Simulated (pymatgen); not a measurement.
# VSO₅: X-ray and neutron lines compared

VSO₅ in the tetragonal space group P4/n, with a = 6.261 Å and c = 4.101 Å. Both patterns were computed from this one structure by kinematic theory, for Cu Kα radiation (1.5418 Å) and neutrons of 1.594 Å (nuclear scattering alone). The axis Q = 4π sin θ/λ doesn’t depend on the wavelength, so lines of the same planes stand at the same place.

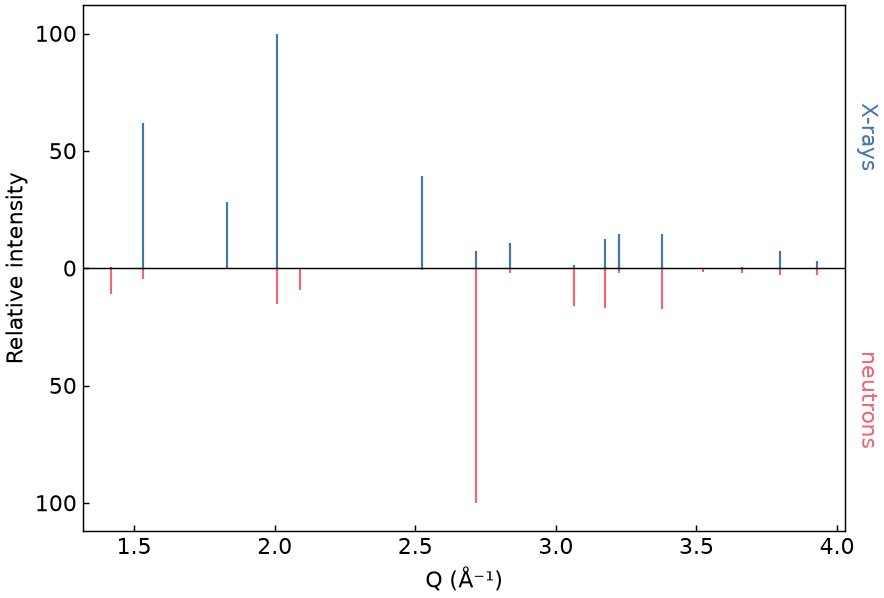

In the range that both cover, (200) (d = 3.131 Å) is the strongest line with X-rays and (121) (d = 2.312 Å) with neutrons. (121) goes from 7 % with X-rays to 100 % with neutrons. (200) goes from 100 % with X-rays to 15 % with neutrons. X-rays scatter from electrons, so V with 23 of them outweighs O with 8, and the atoms' scattering falls off towards high Q. Neutrons scatter from nuclei, without such a fall-off, and with scattering lengths that have nothing to do with the number of electrons: −0.4 fm for V, 2.8 fm for S and 5.8 fm for O. The negative sign of V means a phase opposite to that of the other nuclei. The X-ray pattern was computed with B factors of 1.0 to 1.4 Å², the neutron pattern with the atoms at rest. Both patterns are scaled to their strongest line in the range shown; lines under about 0.5 % are missing.

Measured cost of the runs behind these results (pymatgen, VSO5), all on 1 thread of Arm Neoverse V1, shared host:

| run | wall time |
| --- | --- |
| X-ray powder pattern | 2.2 s |
| neutron powder pattern | 1.5 s |
